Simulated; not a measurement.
Run report: NiH, single-point calculation

The run: single-point calculation of NiH (2 atoms in the cell). Method and program: DFT, PBE, plane waves, PAW, no spin polarisation.

The structure derives from a Materials Project entry. Figures and captions count atoms from 1; the log counts them from 0 in places.

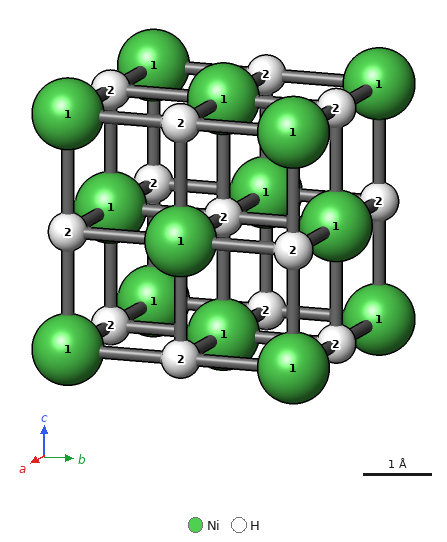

The structure (ball-and-stick view of the cell 4 times as large as that of the calculation, set on its symmetry axes, seen slightly off an axis; atoms are numbered from 1 in the order of the input). Near neighbours in the crystal (not all of them lie inside the picture): Ni has 6 H at 1.79 Å; H has 6 Ni at 1.79 Å.

Input
```yaml
crystal:
  lattice:
    - [0.0, 1.7858849084, 1.7858849084]
    - [1.7858849084, 0.0, 1.7858849084]
    - [1.7858849084, 1.7858849084, 0.0]
  atoms:
    - { symbol: Ni, position: [0.0, 0.0, 0.0] }
    - { symbol: H, position: [0.5, 0.5, 0.5] }
basis:
  ecutwfc: 420
kpoints:
  mp_grid: { grid: [8, 8, 8] }
hamiltonian:
  xc: pbe
scf:
  occupations: { method: fermi_dirac, width: 0.15 }
output:
  forces: true
  stress: true
  eigenvalues: true
  write_density: true
  write_potential: true
  elf: true
  volumetric_format: npy
```

Run as:
```bash
dft run input.yaml --threads 1 --pin off --max-ram 2560MiB --backend cpu --events-out ev --progress --plain --runs-dir out
```

Output
```
Engine: dft, aarch64-unknown-linux-gnu
Pseudopotentials: kind: paw
Pseudopotential: Ni, paw, valence charge 18, recommended cutoff 420 eV (normal), Ni.paw
Pseudopotential: H, paw, valence charge 1, recommended cutoff 420 eV (normal), H.paw
Functional definition: PBE
  parameter kappa = 0.804
  parameter beta = 0.06672455060314922
  exchange = pbe_x(kappa = kappa, mu = beta*pi^2/3)
  correlation = pbe_c(beta = beta)
Crystal: 2 atoms, lattice volume = 11.392 Å³
Basis set: ecut = 420 eV, 229 PW (Γ), exchange–correlation on 36×36×36 points (8 copies of the dense FFT grid, shifted against one another)
Bands: 14, of which v1, the nominal top of the filled ones, is band 10 counted from 1 (9 counted from 0)
Symmetry: 48 space group operations
Space group: Fm-3m (ITA 225), of the structure as read, at distance tolerance 2.3e-5 Å
k-points: 29 of 512
Non-local potential: Ni, projectors of the file, l = 0: 3, l = 1: 2, l = 2: 3, l = 3: 1
Non-local potential: H, projectors of the file, l = 0: 2, l = 1: 1
PAW form: soft (Blöchl's): semilocal exchange-correlation on the pseudo side does not see the compensation charge
PAW one-centre angular grid: Ni, 590 points (default); XC on 64 Gauss nodes
PAW one-centre angular grid: H, 110 points (default); XC on 64 Gauss nodes
Initial density: superposition of atomic densities (neutral atoms: chi_scale 0, normalization atom), corrected by the library's trained network
Initial wavefunctions: pseudopotential atomic-orbital guess
Functional: x = pbe(κ = 0.804, μ = 0.2195149727645171), c = pbe(β = 0.06672455060314922)
SCF iter   1: F=—  HF=-5855.547924 eV  |F-HF|=—  |Δ(HF+E_count)|=         —  Δρ=1.84e-3  dr2=2.77e-4  ethr=1.77e-3  ⟨swp⟩=4.9  Hψ=1966  notcnv=0
preconditioner: auto → none  [metal: Δε(μ)=0.035 eV  Ē_g=15.503 eV  σ=0.150 eV  W_gap=0.06  n_scr=0 (ndim 8)  ℏωp=36.5 eV  f_vac=0.000  D(μ)=0.81/eV (n_scr^D=14)]
SCF iter   2: F=—  HF=-5855.548344 eV  |F-HF|=—  |Δ(HF+E_count)|=   4.20e-4  Δρ=8.70e-4  dr2=2.75e-5  ethr=1.46e-6  ⟨swp⟩=2.2  Hψ=843  notcnv=0
SCF iter   3: F=—  HF=-5855.548484 eV  |F-HF|=—  |Δ(HF+E_count)|=   1.41e-4  Δρ=2.51e-4  dr2=3.17e-6  ethr=1.45e-7  ⟨swp⟩=2.1  Hψ=606  notcnv=0
SCF iter   4: F=—  HF=-5855.548512 eV  |F-HF|=—  |Δ(HF+E_count)|=   2.79e-5  Δρ=3.40e-5  dr2=3.88e-8  ethr=1.67e-8  ⟨swp⟩=2.0  Hψ=574  notcnv=0
iter 5 did not close the SCF: its close was put off for the readings that it lacked (scf_convergence_deferred on its scf_iter line)
SCF iter   5: F=-5855.548512 eV  HF=-5855.548512 eV  |F-HF|=2.86e-8  |Δ(HF+E_count)|=   1.46e-7  Δρ=2.13e-5  dr2=2.49e-8  ethr=2.04e-10  ⟨swp⟩=2.0  Hψ=683  notcnv=0
SCF iter   6: F=-5855.548512 eV  HF=-5855.548512 eV  |F-HF|=1.21e-9  |Δ(HF+E_count)|=   5.72e-9  Δρ=4.51e-6  dr2=1.10e-9  ethr=1.31e-10  ⟨swp⟩=5.4  Hψ=2077  notcnv=0
SCF 1 converged in 6 iterations: F = -5855.548512 eV  dr2 = 1.10e-9
  greatest PAW one-centre occupation: 1.001 electrons in one spin orbital (limit 2), on the Ni atom at site 0 (counted from 0), in its partial waves of l = 1
SCF converged after 6 iterations
Free energy (F): -5855.548512 eV
Harris-Foulkes:  -5855.548512 eV  (|F-HF|=1.21e-9)
Internal energy: -5855.484518 eV  (E = F + TS)
E sigma→0 (E₀):  -5855.516515 eV
Entropy (-TS):   -0.063995 eV (-31.997 meV/atom)
Fermi energy:    19.562164 eV
--- Per-component energies (eV) ---
  E_band       = -255.867765
  E_kinetic    = 301.678707
  E_local      = -3430.394753  (includes V_loc(G=0)·N_el)
  E_nonlocal   = 642.176871
  E_hartree    = 1443.786268
  E_xc         = -95.590362
  E_vxc        = -123.494123  (∫ρ·V_xc dr)
  E_paw        = -1634.420882  (= ΣΔE_a)
  E_vpaw       = -533.408810  (= ΣTr[D̂ρ^β])
  E_aug_tail   = -0.000736  (compensation charges beyond the density's cutoff)
  E_ewald      = -3082.719631
  E_smearing   = -0.063995  (= −TS)
  E_closure    = -0.000000  (closes the sum)
  Σ components = -5855.548512   (vs F -5855.548512, Δ=0.00e0)
--- Forces (eV/Å), atoms counted from 1 ---
  atom   1  Ni    -0.00000000    -0.00000000     0.00000000
  atom   2  H      0.00000000    -0.00000000    -0.00000000
  max |Σ_I F_I| component: 2.88e-31 eV/Å
--- Stress (GPa, compression-positive) ---
       33.165478       0.000000      -0.000000
       -0.000000      33.165478       0.000000
       -0.000000       0.000000      33.165478
  P = ⅓ Tr σ = 33.1655 GPa (331.655 kbar)
--- Band table (eV; the first three rows and the last of 29) ---
  k-point 0: bands = ["-83.8368", "-44.1570", "-44.1570", "-44.1570", "5.9978", "17.0776", "17.0776", "17.0776", "18.0811", "18.0811", "35.3266", "41.1675", "41.7874", "41.7874"]
  k-point 1: bands = ["-83.8325", "-44.1871", "-44.1612", "-44.1612", "6.5485", "16.8803", "17.1923", "17.1923", "18.0196", "18.0196", "32.7601", "38.9620", "41.4647", "41.4647"]
  k-point 2: bands = ["-83.8221", "-44.2594", "-44.1712", "-44.1712", "8.1208", "16.3090", "17.1824", "17.1824", "18.1958", "18.1958", "28.5028", "35.8656", "41.0861", "41.0861"]
  k-point 28: bands = ["-83.7977", "-44.2894", "-44.2894", "-44.2345", "11.7485", "16.1062", "16.1062", "17.8095", "19.1637", "22.9973", "25.1900", "25.1900", "28.0749", "43.9045"]
```

Results in brief

| quantity | value |
| --- | --- |
| outcome | converged |
| space group (tolerance 0.01 Å) | Fm-3m (225) |
| electrons treated | 19 |
| free energy | −5855.5485 eV |
| Fermi energy | 19.562 eV |
| gap on the k-point mesh | none (metallic) |
| pressure | 33.17 GPa |
| largest force (length of the vector) | under 0.001 eV/Å |
| hardware | 1 thread of Arm Neoverse V2, 128 GiB of memory available, shared host |
| wall time | 0.78 s |
| peak memory | 0.25 GiB |

Settings chosen away from the usual ones: volume x 0.88. These settings are looser than, or depart from, a standard set-up, so the numbers are not reference values for this system. Results for this metal are sensitive to the k-point mesh. The run has no spin polarisation, so a magnetic state may lie lower.
